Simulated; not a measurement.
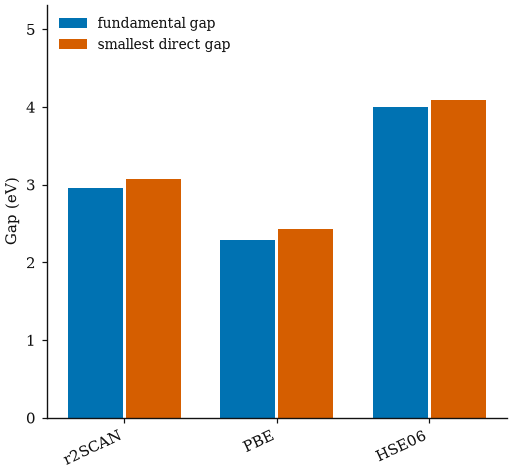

Gaps of Ga₂O₃, space group R-3c, 10 atoms in the cell, epitaxial (xy) strain +3.0%, at several levels of theory on one cell (plane waves and PAW; edges over the mesh and the special points).

### How does the gap depend on the level, and does its kind change?

In rising order: PBE 2.29 eV, r2SCAN 2.95 eV and HSE06 3.99 eV. It is indirect at every level.

Cost: 3 timed runs behind this needed 3.9 to 85 s of wall time each, on 2 threads of AMD EPYC 7R13 (Zen 3), plus one NVIDIA H100 GPU for one of the runs. Shared hosts; development build.
